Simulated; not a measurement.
# H_O in Al2O3 (R-3c), charge −1

How does the lattice of Al2O3 (R-3c) respond to H_O at charge −1, and which states lie at the filling edge? The model is a cell of 80 host atoms with 1 O taken out and 1 H put in.

Main program and level: unnamed code; plane-wave PAW DFT, PBEsol; relaxation and single points of a defect supercell at fixed charge in a uniform background.

### 1. Starting point

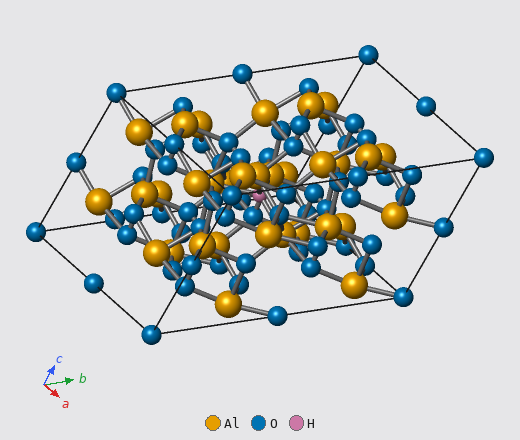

The cell as given, slightly off an axis (aluminium orange, oxygen blue, hydrogen pink). Bonds to atoms that aren't drawn are left out. Some periodic images of atoms are drawn too.

The cell holds 80 atoms: 32 Al, 47 O and 1 H. Its edges and angles: a = 10.280 Å, b = 10.280 Å, c = 10.280 Å, α = 55.3°, β = 55.3°, γ = 55.3°. It derives from Al2O3 (space group R-3c). Nearest the centre at fractional (0.625, 0.278, 0.472): H49 at 0.00 Å, Al41 at 1.86 Å, Al2 at 1.86 Å, Al54 at 1.97 Å, Al53 at 1.97 Å, O16 at 2.53 Å, O80 at 2.53 Å, O58 at 2.62 Å. The cell carries charge −1.

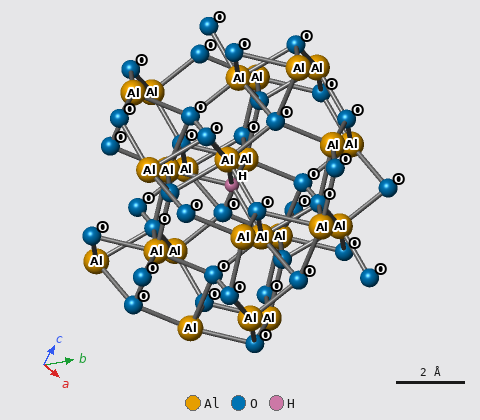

The atoms within 5 Å of the centre.

Known beforehand: the electronic dielectric constant, (3.30, 3.30, 3.26), and the static one, (9.72, 9.72, 11.81), computed on the host (DFPT, PBEsol).

The cell's shortest repeat is 9.5 Å.

### 2. Relaxing the atoms, PBEsol

Each atom starts 0.05 Å or so off its site in a random direction: a symmetric start keeps its symmetry, and would miss off-centre moves and Jahn–Teller distortions. Forces are taken at one point at (¼, ¼, ¼). The cell holds 1 electron more than the neutral one, with a uniform background that keeps it neutral on the whole.

The input, qm1.relax/input.yaml:

```yaml
crystal:
  lattice:
    - [4.77386743, 2.75619364, 8.67653806]
    - [-4.77386743, 2.75619364, 8.67653806]
    - [0.0, -5.51238729, 8.67653806]
  atoms:
    - { symbol: Al, position: [0.32396044, 0.32396044, 0.32396044] }
    - { symbol: Al, position: [0.42603956, 0.42603956, 0.42603956] }
    - { symbol: Al, position: [0.07396044, 0.07396044, 0.07396044] }
    - { symbol: Al, position: [0.17603956, 0.17603956, 0.17603956] }
    - { symbol: O, position: [0.22207012, 0.02792988, 0.375] }
    - { symbol: O, position: [0.47207012, 0.125, 0.27792988] }
    - { symbol: O, position: [0.02792988, 0.375, 0.22207012] }
    - { symbol: O, position: [0.375, 0.22207012, 0.02792988] }
    - { symbol: O, position: [0.125, 0.27792988, 0.47207012] }
    - { symbol: O, position: [0.27792988, 0.47207012, 0.125] }
    - { symbol: Al, position: [0.32396044, 0.32396044, 0.82396044] }
    - { symbol: Al, position: [0.42603956, 0.42603956, 0.92603956] }
    - { symbol: Al, position: [0.07396044, 0.07396044, 0.57396044] }
    - { symbol: Al, position: [0.17603956, 0.17603956, 0.67603956] }
    - { symbol: O, position: [0.22207012, 0.02792988, 0.875] }
    - { symbol: O, position: [0.47207012, 0.125, 0.77792988] }
    - { symbol: O, position: [0.02792988, 0.375, 0.72207012] }
    - { symbol: O, position: [0.375, 0.22207012, 0.52792988] }
    - { symbol: O, position: [0.125, 0.27792988, 0.97207012] }
    - { symbol: O, position: [0.27792988, 0.47207012, 0.625] }
    - { symbol: Al, position: [0.32396044, 0.82396044, 0.32396044] }
    - { symbol: Al, position: [0.42603956, 0.92603956, 0.42603956] }
    - { symbol: Al, position: [0.07396044, 0.57396044, 0.07396044] }
    - { symbol: Al, position: [0.17603956, 0.67603956, 0.17603956] }
    - { symbol: O, position: [0.22207012, 0.52792988, 0.375] }
    - { symbol: O, position: [0.47207012, 0.625, 0.27792988] }
    - { symbol: O, position: [0.02792988, 0.875, 0.22207012] }
    - { symbol: O, position: [0.375, 0.72207012, 0.02792988] }
    - { symbol: O, position: [0.125, 0.77792988, 0.47207012] }
    - { symbol: O, position: [0.27792988, 0.97207012, 0.125] }
    - { symbol: Al, position: [0.32396044, 0.82396044, 0.82396044] }
    - { symbol: Al, position: [0.42603956, 0.92603956, 0.92603956] }
    - { symbol: Al, position: [0.07396044, 0.57396044, 0.57396044] }
    - { symbol: Al, position: [0.17603956, 0.67603956, 0.67603956] }
    - { symbol: O, position: [0.22207012, 0.52792988, 0.875] }
    - { symbol: O, position: [0.47207012, 0.625, 0.77792988] }
    - { symbol: O, position: [0.02792988, 0.875, 0.72207012] }
    - { symbol: O, position: [0.375, 0.72207012, 0.52792988] }
    - { symbol: O, position: [0.125, 0.77792988, 0.97207012] }
    - { symbol: O, position: [0.27792988, 0.97207012, 0.625] }
    - { symbol: Al, position: [0.82396044, 0.32396044, 0.32396044] }
    - { symbol: Al, position: [0.92603956, 0.42603956, 0.42603956] }
    - { symbol: Al, position: [0.57396044, 0.07396044, 0.07396044] }
    - { symbol: Al, position: [0.67603956, 0.17603956, 0.17603956] }
    - { symbol: O, position: [0.72207012, 0.02792988, 0.375] }
    - { symbol: O, position: [0.97207012, 0.125, 0.27792988] }
    - { symbol: O, position: [0.52792988, 0.375, 0.22207012] }
    - { symbol: O, position: [0.875, 0.22207012, 0.02792988] }
    - { symbol: H, position: [0.625, 0.27792988, 0.47207012] }
    - { symbol: O, position: [0.77792988, 0.47207012, 0.125] }
    - { symbol: Al, position: [0.82396044, 0.32396044, 0.82396044] }
    - { symbol: Al, position: [0.92603956, 0.42603956, 0.92603956] }
    - { symbol: Al, position: [0.57396044, 0.07396044, 0.57396044] }
    - { symbol: Al, position: [0.67603956, 0.17603956, 0.67603956] }
    - { symbol: O, position: [0.72207012, 0.02792988, 0.875] }
    - { symbol: O, position: [0.97207012, 0.125, 0.77792988] }
    - { symbol: O, position: [0.52792988, 0.375, 0.72207012] }
    - { symbol: O, position: [0.875, 0.22207012, 0.52792988] }
    - { symbol: O, position: [0.625, 0.27792988, 0.97207012] }
    - { symbol: O, position: [0.77792988, 0.47207012, 0.625] }
    - { symbol: Al, position: [0.82396044, 0.82396044, 0.32396044] }
    - { symbol: Al, position: [0.92603956, 0.92603956, 0.42603956] }
    - { symbol: Al, position: [0.57396044, 0.57396044, 0.07396044] }
    - { symbol: Al, position: [0.67603956, 0.67603956, 0.17603956] }
    - { symbol: O, position: [0.72207012, 0.52792988, 0.375] }
    - { symbol: O, position: [0.97207012, 0.625, 0.27792988] }
    - { symbol: O, position: [0.52792988, 0.875, 0.22207012] }
    - { symbol: O, position: [0.875, 0.72207012, 0.02792988] }
    - { symbol: O, position: [0.625, 0.77792988, 0.47207012] }
    - { symbol: O, position: [0.77792988, 0.97207012, 0.125] }
    - { symbol: Al, position: [0.82396044, 0.82396044, 0.82396044] }
    - { symbol: Al, position: [0.92603956, 0.92603956, 0.92603956] }
    - { symbol: Al, position: [0.57396044, 0.57396044, 0.57396044] }
    - { symbol: Al, position: [0.67603956, 0.67603956, 0.67603956] }
    - { symbol: O, position: [0.72207012, 0.52792988, 0.875] }
    - { symbol: O, position: [0.97207012, 0.625, 0.77792988] }
    - { symbol: O, position: [0.52792988, 0.875, 0.72207012] }
    - { symbol: O, position: [0.875, 0.72207012, 0.52792988] }
    - { symbol: O, position: [0.625, 0.77792988, 0.97207012] }
    - { symbol: O, position: [0.77792988, 0.97207012, 0.625] }
  host:
    repeats: [2, 2, 2]
    atoms:
      - { symbol: Al, position: [0.64792089, 0.64792089, 0.64792089] }
      - { symbol: Al, position: [0.85207911, 0.85207911, 0.85207911] }
      # ... 8 more atoms of the perfect host
total_charge: -1
basis:
  ecutwfc: 420
  xc_grid: 2
hamiltonian:
  xc: pbesol
kpoints:
  mp_grid: { grid: [1, 1, 1], shift: [0.25, 0.25, 0.25] }
scf:
  occupations: { method: fixed }
  max_iter: 60
output:
  forces: true
  charged_corrections:
    epsilon: [3.3, 3.3, 3.26]
    static_epsilon: [9.72, 9.72, 11.81]
    defect_position: [0.625, 0.278073, 0.471927]
relax:
  f_tol: 0.02
  max_steps: 80
  random_displacement: { amplitude: 0.05, seed: 3377 }
checkpoint:
  write: "../qm1.relax.run"
  compress: false
  write_wavefunctions: true
  write_every: 100000
```

Run with:

```console
$ dft run input.yaml --threads 8 --pin off --max-ram 22609MiB --backend cpu --events-out ev --progress --plain --runs-dir out
```

Numbers of over 12 decimals in the logs are rounded to 6 here.

The program printed:

```text
[... repeated set-up lines and file paths are left out, and long positions are rounded to six places ...]
Engine: dft, aarch64-unknown-linux-gnu
Pseudopotentials: kind: paw
Pseudopotential: Al, paw, valence charge 3, recommended cutoff 420 eV (normal), Al.paw
Pseudopotential: O, paw, valence charge 6, recommended cutoff 420 eV (normal), O.paw
Pseudopotential: H, paw, valence charge 1, recommended cutoff 420 eV (normal), H.paw
Functional definition: PBEsol
  exchange = pbesol_x
  correlation = pbesol_c
Crystal: 80 atoms, lattice volume = 684.980 Å³
Basis set: ecut = 420 eV, 13367 PW (Γ), exchange–correlation on 144×144×144 points (8 copies of the dense FFT grid, shifted against one another)
Bands: 270, of which v1, the nominal top of the filled ones, is band 190 counted from 1 (189 counted from 0)
Symmetry: 1 space group operations
k-points: 1
Non-local potential: Al, projectors of the file, l = 0: 2, l = 1: 2, l = 2: 1
Non-local potential: O, projectors of the file, l = 0: 2, l = 1: 2, l = 2: 1
Non-local potential: H, projectors of the file, l = 0: 2, l = 1: 1
PAW form: soft (Blöchl's): semilocal exchange-correlation on the pseudo side does not see the compensation charge
PAW frozen core: Al, regenerated for the run's functional, and the local potential with it (the file was generated under x = pbe(κ = 0.804, μ = 0.219515), c = pbe(β = 0.066725))
PAW frozen core: O, regenerated for the run's functional, and the local potential with it (the file was generated under x = pbe(κ = 0.804, μ = 0.219515), c = pbe(β = 0.066725))
PAW one-centre angular grid: Al, 110 points (default); XC on 64 Gauss nodes
PAW one-centre angular grid: O, 110 points (default); XC on 64 Gauss nodes
PAW one-centre angular grid: H, 110 points (default); XC on 64 Gauss nodes
Initial density: superposition of atomic densities (neutral atoms scaled as one to the charged cell's electrons: chi_scale 0, normalization atom), corrected by the library's trained network
Initial wavefunctions: pseudopotential atomic-orbital guess
Functional: x = pbesol(κ = 0.804, μ = 0.123457), c = pbesol(β = 0.046)
SCF iter   1: F=—  HF=-43265.432668 eV  |F-HF|=—  |Δ(HF+E_count)|=         —  Δρ=2.75e-2  dr2=8.14e0  ethr=1.77e-3  ⟨swp⟩=4.0  Hψ=864  notcnv=0  defer=78
preconditioner: auto → Resta (q_TF=auto, 2.473 Å⁻¹)  ε∞=3.6  [insulator: Δε(μ)=0.401 eV  Ē_g=17.169 eV  n_scr=174 (ndim 8)  ℏωp=27.7 eV  f_vac=0.000  ε∞_Penn≈3.6]
SCF iter   2: F=—  HF=-43263.758924 eV  |F-HF|=—  |Δ(HF+E_count)|=    1.67e0  Δρ=8.17e-3  dr2=9.99e-1  ethr=1.77e-3  ⟨swp⟩=4.0  Hψ=441  notcnv=0  defer=78
SCF iter   3: F=—  HF=-43263.676063 eV  |F-HF|=—  |Δ(HF+E_count)|=   8.29e-2  Δρ=4.74e-3  dr2=3.64e-1  ethr=2.63e-4  ⟨swp⟩=2.0  Hψ=281  notcnv=0  defer=78
SCF iter   4: F=—  HF=-43263.642505 eV  |F-HF|=—  |Δ(HF+E_count)|=   3.36e-2  Δρ=1.74e-3  dr2=2.92e-2  ethr=9.57e-5  ⟨swp⟩=2.0  Hψ=197  notcnv=0  defer=78
SCF iter   5: F=—  HF=-43263.637818 eV  |F-HF|=—  |Δ(HF+E_count)|=   4.69e-3  Δρ=1.03e-3  dr2=8.40e-3  ethr=7.69e-6  ⟨swp⟩=4.0  Hψ=346  notcnv=0  defer=78
SCF iter   6: F=—  HF=-43263.637158 eV  |F-HF|=—  |Δ(HF+E_count)|=   6.60e-4  Δρ=3.20e-4  dr2=1.60e-3  ethr=2.21e-6  ⟨swp⟩=3.0  Hψ=452  notcnv=0  defer=78
SCF iter   7: F=—  HF=-43263.637071 eV  |F-HF|=—  |Δ(HF+E_count)|=   8.62e-5  Δρ=1.13e-4  dr2=1.68e-4  ethr=4.20e-7  ⟨swp⟩=3.0  Hψ=337  notcnv=0  defer=78
SCF iter   8: F=—  HF=-43263.637052 eV  |F-HF|=—  |Δ(HF+E_count)|=   1.93e-5  Δρ=3.43e-5  dr2=1.79e-5  ethr=4.41e-8  ⟨swp⟩=3.0  Hψ=374  notcnv=0  defer=78
SCF iter   9: F=-43263.637048 eV  HF=-43263.637051 eV  |F-HF|=2.87e-6  |Δ(HF+E_count)|=   9.19e-7  Δρ=2.08e-5  dr2=3.77e-6  ethr=2.63e-9  ⟨swp⟩=4.0  Hψ=648  notcnv=0
SCF 1 converged in 9 iterations: F = -43263.637048 eV  dr2 = 3.77e-6
  greatest PAW one-centre occupation: 0.867 electrons in one spin orbital (limit 2), on the O atom at site 17 (counted from 0), in its partial waves of l = 0
relax step   1: F+E_penalty+E_count = -43263.63704824 eV  Δ(F+E_penalty+E_count) = +0.000e0 eV  max|allowed force component| = 1.836e0 eV/Å  Δτ_max = 0.0000 Å  (9 SCF iters, dr2 threshold 1.00e-5 eV, accepted)
[... the SCF cycles and remarks between the steps are left out from here to the last step ...]
relax step   2: F+E_penalty+E_count = -43264.97009115 eV  Δ(F+E_penalty+E_count) = -1.333e0 eV  max|allowed force component| = 1.015e0 eV/Å  Δτ_max = 0.0832 Å  (6 SCF iters, dr2 threshold 1.00e-4 eV, accepted)
relax step   3: F+E_penalty+E_count = -43265.75156834 eV  Δ(F+E_penalty+E_count) = -7.815e-1 eV  max|allowed force component| = 5.797e-1 eV/Å  Δτ_max = 0.0898 Å  (7 SCF iters, dr2 threshold 6.44e-5 eV, accepted)
relax step   4: F+E_penalty+E_count = -43266.06240577 eV  Δ(F+E_penalty+E_count) = -3.108e-1 eV  max|allowed force component| = 7.938e-1 eV/Å  Δτ_max = 0.1668 Å  (6 SCF iters, dr2 threshold 1.00e-4 eV, accepted)
relax step   5: F+E_penalty+E_count = -43266.39587011 eV  Δ(F+E_penalty+E_count) = -3.335e-1 eV  max|allowed force component| = 6.396e-1 eV/Å  Δτ_max = 0.1952 Å  (6 SCF iters, dr2 threshold 1.00e-4 eV, accepted)
relax step   6: F+E_penalty+E_count = -43266.41689798 eV  Δ(F+E_penalty+E_count) = -2.103e-2 eV  max|allowed force component| = 9.481e-1 eV/Å  Δτ_max = 0.1953 Å  (5 SCF iters, dr2 threshold 1.00e-4 eV, accepted)
relax step   7: F+E_penalty+E_count = -43266.53564716 eV  Δ(F+E_penalty+E_count) = -1.187e-1 eV  max|allowed force component| = 2.965e-1 eV/Å  Δτ_max = 0.0862 Å  (5 SCF iters, dr2 threshold 1.00e-4 eV, accepted)
relax step   8: F+E_penalty+E_count = -43266.55130614 eV  Δ(F+E_penalty+E_count) = -1.566e-2 eV  max|allowed force component| = 1.577e-1 eV/Å  Δτ_max = 0.0239 Å  (4 SCF iters, dr2 threshold 8.60e-6 eV, accepted)
relax step   9: F+E_penalty+E_count = -43266.54742771 eV  Δ(F+E_penalty+E_count) = +3.878e-3 eV  max|allowed force component| = 1.876e-1 eV/Å  Δτ_max = 0.0583 Å  (6 SCF iters, dr2 threshold 2.43e-6 eV, rejected (line search))
relax step  10: F+E_penalty+E_count = -43266.56006956 eV  Δ(F+E_penalty+E_count) = -8.763e-3 eV  max|allowed force component| = 5.153e-2 eV/Å  Δτ_max = 0.0249 Å  (7 SCF iters, accepted)
relax step  11: F+E_penalty+E_count = -43266.56178652 eV  Δ(F+E_penalty+E_count) = -1.717e-3 eV  max|allowed force component| = 5.993e-2 eV/Å  Δτ_max = 0.0179 Å  (6 SCF iters, accepted)
relax step  12: F+E_penalty+E_count = -43266.56207963 eV  Δ(F+E_penalty+E_count) = -2.931e-4 eV  max|allowed force component| = 4.734e-2 eV/Å  Δτ_max = 0.0235 Å  (6 SCF iters, accepted)
relax step  13: F+E_penalty+E_count = -43266.56257511 eV  Δ(F+E_penalty+E_count) = -4.955e-4 eV  max|allowed force component| = 1.217e-2 eV/Å  Δτ_max = 0.0038 Å  (4 SCF iters, dr2 threshold 1.40e-6 eV, accepted)
iter 1 solved again at ethr=1.46e-10 eV; its pass at ethr=3.10e-3 eV (dr2=5.53e-7 eV) is discarded
SCF iter   1: F=—  HF=-43266.562540 eV  |F-HF|=—  |Δ(HF+E_count)|=         —  Δρ=9.69e-6  dr2=5.53e-7  ethr=1.46e-10  ⟨swp⟩=1.0  Hψ=614  notcnv=0  defer=76
SCF iter   2: F=—  HF=-43266.562575 eV  |F-HF|=—  |Δ(HF+E_count)|=   3.56e-5  Δρ=5.20e-6  dr2=1.63e-7  ethr=1.46e-10  ⟨swp⟩=2.0  Hψ=338  notcnv=0  defer=76
SCF iter   3: F=-43266.562575 eV  HF=-43266.562575 eV  |F-HF|=2.58e-8  |Δ(HF+E_count)|=   9.65e-9  Δρ=2.60e-6  dr2=4.10e-8  ethr=2.63e-11  ⟨swp⟩=4.0  Hψ=653  notcnv=0
SCF 14 converged in 3 iterations: F = -43266.562575 eV  dr2 = 4.10e-8
relax step  14: F+E_penalty+E_count = -43266.56257524 eV  Δ(F+E_penalty+E_count) = -1.318e-7 eV  max|allowed force component| = 1.218e-2 eV/Å  Δτ_max = 0.0000 Å  (3 SCF iters, accepted)
NSCF: frozen V_eff on 1 k-points
the band table was solved once a step of the walk had ended and its energy, with any forces and stress, was formed, with the checks that follow a solve (1410 applications of the Hamiltonian). They found nothing against the state; [...]
SCF converged after 3 iterations
Free energy (F): -43266.562575 eV
Harris-Foulkes:  -43266.562575 eV  (|F-HF|=2.58e-8)
Internal energy: -43266.562575 eV  (E = F + TS)
E sigma→0 (E₀):  -43266.562575 eV
Fermi energy:    12.578643 eV
--- Per-component energies (eV) ---
  E_band       = 445.459720
  E_kinetic    = 9286.713229
  E_local      = -15893.567133  (includes V_loc(G=0)·N_el)
  E_nonlocal   = 2573.507445
  E_hartree    = 5892.189810
  E_xc         = -4793.879214
  E_vxc        = -5473.135805  (∫ρ·V_xc dr)
  E_paw        = -21745.458459  (= ΣΔE_a)
  E_vpaw       = -1832.557265  (= ΣTr[D̂ρ^β])
  E_aug_tail   = 0.117401  (compensation charges beyond the density's cutoff)
  E_ewald      = -18588.456634
  E_core_change = 2.270981  (= ΣΔE_core)
  E_smearing   = -0.000000  (= −TS)
  E_closure    = 0.000000  (closes the sum)
  E_deformation_potential = -18.481371  (in the stress; not in F)
  Σ components = -43266.562575   (vs F -43266.562575, Δ=0.00e0)
--- Forces (eV/Å), atoms counted from 1 ---
  atom   1  Al     0.00430535    -0.00532289     0.00754073
  atom   2  Al    -0.00299982    -0.00269141     0.00161680
  [... 13 atoms left out ...]
  atom  16  O     -0.00760134     0.00053182    -0.00185534
  [... 1 atom left out ...]
  atom  18  O      0.01205659     0.01047340     0.00646028
  [... 22 atoms left out ...]
  atom  41  Al    -0.00110850     0.01217587     0.00306839
  [... 7 atoms left out ...]
  atom  49  H      0.00175675    -0.00663076    -0.00041182
  [... 3 atoms left out ...]
  atom  53  Al    -0.00780659    -0.00825182     0.00226516
  atom  54  Al    -0.00274514     0.00820754    -0.00431960
  [... 3 atoms left out ...]
  atom  58  O      0.01124913     0.00037308     0.00308655
  [... 6 atoms left out ...]
  atom  65  O      0.00250621    -0.00575403    -0.00634654
  [... 14 atoms left out ...]
  atom  80  O     -0.00388539     0.00788171    -0.00401689
  max |Σ_I F_I| component: 5.87e-5 eV/Å
--- Charged-cell corrections in eV (Makov–Payne, q = -1.000 e, ε = [9.720, 9.720, 11.810]) ---
  F (periodic)     = -43266.562575  (uncorrected; the corrections below are reported, never added to it)
  E_corr1          = +0.227441  (monopole, q²α_M/2ε̄L, of the cell on which ε is isotropic)
  F Makov-Payne    = -43266.335134  (F + E_corr1; no measured alignment; for a localised charge, not one spread in a band: unchecked)
  no potential alignment in this run, which stands beside a crystal: run the host's input off dft write-host-input, and read the two finished runs by dft place-levels (neither reads a slab, a wire or a sheet, whose cell leaves a vacuum)
--- Band table (eV) ---
  k-point 0: bands = ["-11.6429", "-11.1188", "-10.7009", "-10.6936", [... 262 left out ...] "20.3925", "20.4629", "20.5133", "20.5504"]
--- Relaxed structure (14 steps of the walk, 13 accepted, 0 SCFs on fresh bases) ---
  F+E_penalty+E_count = -43266.56257524 eV   max|allowed force component| = 1.218e-2 eV/Å
  atoms:
    - { symbol: Al, position: [0.320816, 0.321748, 0.326602] }
    - { symbol: Al, position: [0.428147, 0.414810, 0.434938] }
    [... 13 atoms left out ...]
    - { symbol: O, position: [0.471569, 0.123976, 0.782189] }
    [... 1 atom left out ...]
    - { symbol: O, position: [0.354951, 0.206748, 0.531282] }
    [... 22 atoms left out ...]
    - { symbol: Al, position: [0.840902, 0.324909, 0.319095] }
    [... 7 atoms left out ...]
    - { symbol: H, position: [0.684191, 0.279561, 0.470100] }
    [... 3 atoms left out ...]
    - { symbol: Al, position: [0.553186, 0.095561, 0.567472] }
    - { symbol: Al, position: [0.687217, 0.177433, 0.667192] }
    [... 3 atoms left out ...]
    - { symbol: O, position: [0.887228, 0.221311, 0.534181] }
    [... 6 atoms left out ...]
    - { symbol: O, position: [0.726736, 0.531978, 0.372910] }
    [... 14 atoms left out ...]
    - { symbol: O, position: [0.776203, 0.979360, 0.621989] }
```

Wall time 75 s (8 threads of Arm Neoverse V2, shared host); peak memory 1.4 GiB; 7 min of CPU time.

(Continued in part 2 of 2.)

[Logs are printed without paths, hosts, clocks, repeated set-up lines and the standing remarks that a program may print on its own settings, such as how far it seeks lower states.]

[Hosts, paths, dates, database ids (printed as entryN), source tags and the programs' standing remarks are cut or masked in the printed files.]

[A defect's name tells the site on which it was built; relaxed atoms can leave that site.]

[For some hosts the program warned that the k-mesh of the response run may be too coarse for force constants and the static dielectric constant; such warnings are not shown here.]
